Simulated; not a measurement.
# Bands by layer and vacuum level of bilayer T-TiBr2, part 3 of 3

Aim: the bands that angle-resolved photoemission would see on bilayer T-TiBr2, and the vacuum level.

DFT, r2SCAN, plane-wave PAW, default files, scalar-relativistic (the session's first sound run).

So far, work function, upper face (eV): step 3 (relaxation) 3.96; step 4 (layer-resolved bands, DOS and potential) 3.88.

### 5. With PBEsol

This step: DFT, PBEsol, plane-wave PAW, default files, scalar-relativistic.

The run is repeated with PBEsol on the same cell, to see how much the levels hang on the functional.

input.yaml reads:

```yaml
crystal:
  lattice:
    - [3.6289999998, 0.0, 0.0]
    - [-1.8144999999, 3.1428061902, 0.0]
    - [0.0, 0.0, 24.738]
  atoms:
    - { symbol: Br, position: [0.3333333333, 0.6666666667, 0.6979922461] }
    - { symbol: Ti, position: [0.0, 0.0, 0.6319997332], spin: -0.6 }
    - { symbol: Br, position: [0.6666666667, 0.3333333333, 0.5661785716] }
    - { symbol: Br, position: [0.3333333333, 0.6666666667, 0.4338202988] }
    - { symbol: Ti, position: [0.0, 0.0, 0.3680003989], spin: 0.6 }
    - { symbol: Br, position: [0.6666666667, 0.3333333333, 0.3020087513] }
magnetization:
  spin_polarized: true
kpoints:
  mp_grid: { grid: [12, 12, 1] }
scf:
  occupations: { method: fermi_dirac, width: 0.02 }
  n_extra_bands: 8
hamiltonian:
  xc: pbesol
  pseudopotentials: { kind: paw }
output:
  forces: true
  write_potential: true
  volumetric_format: []
  eigenstates:
    kpoints:
      - [0.33333333, 0.33333333, 0.0]
      - [0.31666667, 0.31666667, 0.0]
      - [0.3, 0.3, 0.0]
      - [0.28333333, 0.28333333, 0.0]
      - [0.26666667, 0.26666667, 0.0]
      - [0.25, 0.25, 0.0]
      # [... 40 more points ...]
      - [0.36666667, 0.26666667, 0.0]
      - [0.35, 0.3, 0.0]
    e_range: [-8.0, 6.0]
    unfold:
      supercell_matrix: [[1, 0, 0], [0, 1, 0], [0, 0, 1]]
      layers:
        axis: 3
        edges: [0.141483, 0.401589, 0.450794, 0.549206, 0.598411, 0.858517]
```

The run is started by

```
$ dft run input.yaml --threads 4 --pin off --max-ram 8192MiB --backend cpu --events-out ev --progress --plain --runs-dir out
```

Numbers of over 12 decimals in the logs are rounded to 6 here.

Log:

```text
[...]
Crystal: 6 atoms, lattice volume = 282.143 Å³
Basis set: ecut = 420 eV, 5459 PW (Γ), exchange–correlation on 50×50×360 points (8 copies of the dense FFT grid, shifted against one another)
Bands: 34, of which v1, the nominal top of the filled ones, is band 26 counted from 1 (25 counted from 0)
Symmetry: 6 space group operations
[...]
k-points: 19 of 144 (time reversal used)
[...]
Starting moments: Σ|m| = 1.2 μB on 2 of 6 sites
[...]
SCF iter  18: F=-15900.065882 eV  HF=-15900.065882 eV  |F-HF|=7.03e-9  |Δ(HF+E_count)|=   1.10e-9  Δρ=3.66e-7 (↑3.66e-7 ↓3.60e-7)  dr2=7.20e-9  dr2_m=1.29e-10  M=-0.000 μB ∫|m|=2.956 μB  ethr=5.79e-11  ⟨swp⟩=12.6  Hψ=7949  notcnv=0
SCF 1 converged in 18 iterations: F = -15900.065882 eV  dr2 = 7.20e-9
[...]
SCF converged after 18 iterations
Magnetization: -0.0000 μB (26.0000 up, 26.0000 down)
Absolute magnetization: 2.9572 μB (∫|ρ↑−ρ↓|, with the PAW one-centre terms)
[...]
Per-site moments (μB) at R_I (Å): [(-0.00856069, 1.095652), (-1.086954, 1.094579), (-0.00871031, 1.094579), (0.00870996, 1.094571), (1.086921, 1.094571), (0.00856071, 1.095647)]
Free energy (F): -15900.065882 eV
[...]
Internal energy: -15900.058218 eV  (E = F + TS)
E sigma→0 (E₀):  -15900.062050 eV
Entropy (-TS):   -0.007665 eV (-1.277 meV/atom)
Fermi energy:    2.439776 eV
[...]
--- Forces (eV/Å), atoms counted from 1 ---
  atom   1  Br    -0.00000000     0.00000000    -0.27715454
  atom   2  Ti     0.00000000     0.00000000     0.02257170
  atom   3  Br     0.00000000    -0.00000000     0.28384494
  atom   4  Br    -0.00000000     0.00000000    -0.28364784
  atom   5  Ti    -0.00000000    -0.00000000    -0.02261359
  atom   6  Br     0.00000000     0.00000000     0.27699974
  max |Σ_I F_I| component: 4.04e-7 eV/Å
--- Band table (eV; the first three rows and the last of 38) ---
  k-point 0 ↑: bands = [... 22 lower, -0.7830, -0.7830, 1.8591, 1.8685, 1.8685, 2.8947, 3.0612, 3.0612, ... 4 higher]
  k-point 1 ↑: bands = [... 22 lower, -0.9401, -0.8742, 1.8106, 1.9626, 1.9797, 2.9067, 3.0775, 3.1566, ... 4 higher]
  k-point 2 ↑: bands = [... 22 lower, -1.1898, -1.0963, 1.6581, 2.1771, 2.1978, 2.7538, 3.2120, 3.3837, ... 4 higher]
  k-point 18 ↓: bands = [... 22 lower, -2.4203, -2.4186, 2.4091, 2.4137, 2.4708, 3.5305, 3.5446, 3.6399, ... 4 higher]
```

Run time: 33 s. Hardware: 4 threads of Arm Neoverse V2, shared host; peak memory 0.85 GiB.

This step gave:

| Property | Result |
| --- | --- |
| free energy | -15900.0659 eV |
| energy at zero smearing | -15900.0620 eV |
| smearing term TS | 0.007665 eV |
| Fermi energy | 2.440 eV |
| absolute magnetization | 2.957 μB |
| site moments | -0.008561, -1.087, -0.008710, 0.008710, 1.087, 0.008561 μB |
| work function, upper face | 3.701 eV |
| work function, lower face | 3.701 eV |

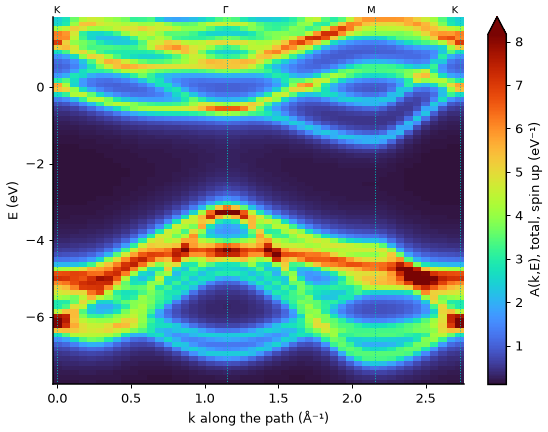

A(k,E), total, spin up over k along the path and E. Zero: Fermi level.

Peaks of A(k,E) at the labelled points: for each region the eleven nearest the zero at most, each over 6 % of that point's highest, and the highest may be left out; weight and spread sum the levels within three half widths or 0.3 eV, so near peaks share levels. Peaks of the spectral function, the first 40 of 71 rows:

```csv
point,weight on,E (eV),A (1/eV),weight near the peak,rms spread of levels (eV)
K,total,-6.12,18.68,12,0.114
K,total,-5.02,14.33,12,0.215
K,total,0,12.66,6,0.028
K,total,1.14,13.98,10,0.143
K,total,1.38,12.35,10,0.143
K,top,-6.08,5.365,3.451,0.116
K,top,-5.02,4.633,3.712,0.212
K,top,0,5.774,2.74,0.028
K,top,1.14,6.302,4.492,0.143
K,top,1.38,5.52,4.492,0.143
K,middle,-6.16,1.78,1.07,0.102
K,middle,-4.98,2.436,1.642,0.134
K,middle,-0.02,0.277,0.124,0.013
K,middle,1.12,0.412,0.323,0.157
K,middle,1.4,0.443,0.323,0.157
Γ,total,-6.98,4.752,2,0
Γ,total,-6.5,4.802,2,0
Γ,total,-4.84,5.956,6,0.219
Γ,total,-4.24,16.46,10,0.097
Γ,total,-3.24,17.03,8,0.025
Γ,total,-0.58,13.12,6,0.004
Γ,total,0.6,11.48,6,0.078
Γ,total,1.16,10.04,4,0
Γ,total,1.68,9.481,4,0
Γ,top,-6.98,1.492,0.615,0
Γ,top,-6.5,1.808,0.77,0
Γ,top,-4.84,1.936,1.923,0.22
Γ,top,-4.26,5,3.047,0.096
Γ,top,-3.24,4.659,2.176,0.025
Γ,top,-0.58,5.814,2.668,0.004
Γ,top,0.6,5.116,2.648,0.077
Γ,top,1.16,4.24,1.68,0
Γ,top,1.68,4.042,1.707,0
Γ,middle,-6.98,1.103,0.49,0
Γ,middle,-6.5,0.677,0.267,0
Γ,middle,-4.86,1.001,0.405,0
Γ,middle,-4.2,1.679,0.939,0.097
Γ,middle,-3.24,1.443,0.674,0.025
Γ,middle,-0.58,0.254,0.11,0.004
Γ,middle,0.46,0.266,0.119,0.059
```

The planar mean, electrostatic potential oscillates, so the rows of the table below give means over windows of 2 Å about each position, cut where the curve ends. Its maxima inside the range that stand out by 2 % of the span (Å: eV): 8.2: -4.82, 9.9: -4.78, 12.4: 3.24, 14.8: -4.78, 16.5: -4.82. Its minima: 7.6: -11.9, 9.1: -8.78, 10.7: -12.0, 14.0: -12.0, 15.7: -8.78, 17.2: -11.9.

From the Fermi level. Table of planar mean, electrostatic potential by z; means over each step:

```csv
z (Å),"planar mean, electrostatic potential (eV)"
0,3.70
2,3.70
4,3.70
6,1.97
8,-8.35
10,-8.42
12,0.467
14,-6.85
16,-7.33
18,-3.24
20,3.67
22,3.70
24,3.70
```

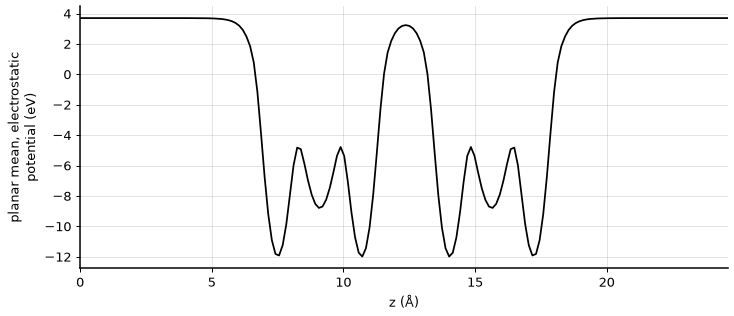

Planar mean, electrostatic potential against z.

Levels are drawn here with a half width of 0.15 eV, so heights of A(k,E) don't compare between steps with other widths.

The two runs compared:

```csv
quantity,this run,base run,difference
"work function, upper face (eV)",3.701,3.8842,-0.183
"work function, lower face (eV)",3.701,3.8842,-0.183
```

One result that differs is the work function, upper face, 3.70 eV against 3.88 eV.

The cell carries a net spin moment of 0.00 μB and an absolute one of 2.96 μB, so the moments cancel.

### 6. Summary of results

```
work function : 3.88 eV
```

What this shows: The Fermi level of bilayer T-TiBr2 lies 3.88 eV below the vacuum. At 21.2 eV the valence spectrum has its highest listed peaks within 10.8 eV at 4.8 eV (Br 4p) and 6.3 eV (Br 4p). At 1486.7 eV the valence spectrum has its highest listed peaks within 13 eV at 4.8 eV (Br 4p) and 6.3 eV (Br 4p). The shell named is the one with most of the intensity, cross sections included, not always the one with most states there. In the main run, from 1486.7 eV towards hard X-rays the Br 4s share grows by 25 points, as its cross section falls more slowly with photon energy than those of the shells it gains on. With PBEsol, the work function moves from 3.88 to 3.70 eV. The state is magnetic, reached from one typed start; no other magnetic start was tried. The in-plane lattice is the parent's, not this functional's own. Small or evenly spaced maxima in the DOS and spectra can be ripples of the k-mesh. r²SCAN tends to overstate moments in itinerant metals.

[Logs are printed without paths, hosts, clocks, repeated set-up lines and the standing remarks that a program may print on its own settings, such as how far it seeks lower states.]

[Hosts, paths, dates, database ids (printed as entryN), source tags and the programs' standing remarks are cut or masked in the printed files.]

[Maps of the electrostatic potential energy from the program leave out the sawtooth potential of an applied field or a dipole correction, so their vacuum need not be flat; work functions include it.]
